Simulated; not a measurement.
```
Ag O
1.0
     5.76063    0.00000    0.00000
     0.00000    5.76063    0.00000
     0.00000    0.00000   25.76007
Ag O
16 2
Direct
  0.25000 0.25000 0.32997
  0.25000 0.75000 0.32997
  0.75000 0.25000 0.32997
  0.75000 0.75000 0.32997
  0.50000 0.50000 0.40903
  0.50000 0.00000 0.40903
  0.00000 0.50000 0.40903
  0.00000 0.00000 0.40903
  0.75000 0.74993 0.48874
  0.75000 0.24994 0.48964
  0.25000 0.74995 0.48781
  0.24998 0.24996 0.48856
  0.99602 0.00862 0.56817
  0.99598 0.49121 0.56816
  0.50397 0.00859 0.56817
  0.50399 0.49119 0.56817
  0.12673 0.74989 0.62676
  0.37322 0.74987 0.62676
```

Method: DFT PBE+D3(BJ), scalar-relativistic, plane waves, PAW.

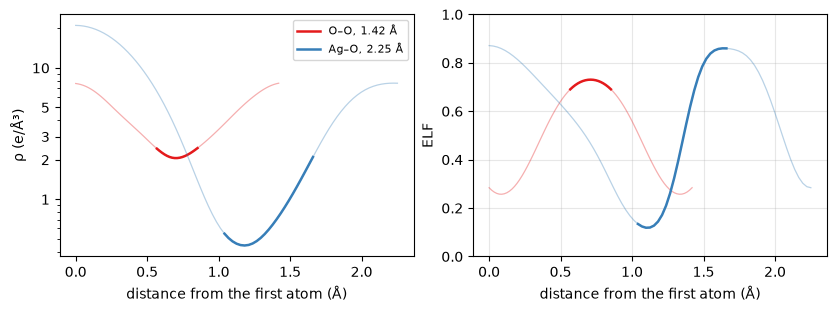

Ag8O (slab). Valence pseudo-density and ELF along straight lines between neighbouring atoms. Thin, pale parts lie inside the atomic spheres.

In a PAW calculation such maps are meaningful between the atoms, not at the nuclei.

What can be read from the curves?

Answer. O–O (1.42 Å): the density is about 2.1 e/Å³ at the midpoint; the ELF peaks at about 0.75 between the atoms.
Ag–O (2.25 Å): the density is about 0.46 e/Å³ at the midpoint; the ELF peaks at about 0.85 in the valence shell of O, 0.6 Å from its nucleus, and drops to about 0.10 between the two atoms; no localised pair shows between them.

The PBE+D3(BJ) relaxation behind this (18 atoms in its input) needed 12 min of wall time on 8 threads of Intel Xeon Platinum 8488C (Sapphire Rapids), with a peak memory of 6 GiB. Command: `dft run input.yaml --threads 8 --pin off --max-ram 22528MiB --backend cpu --events-out ev --progress --plain --runs-dir out`. The host was shared, so the time is rough. The program was a development build.
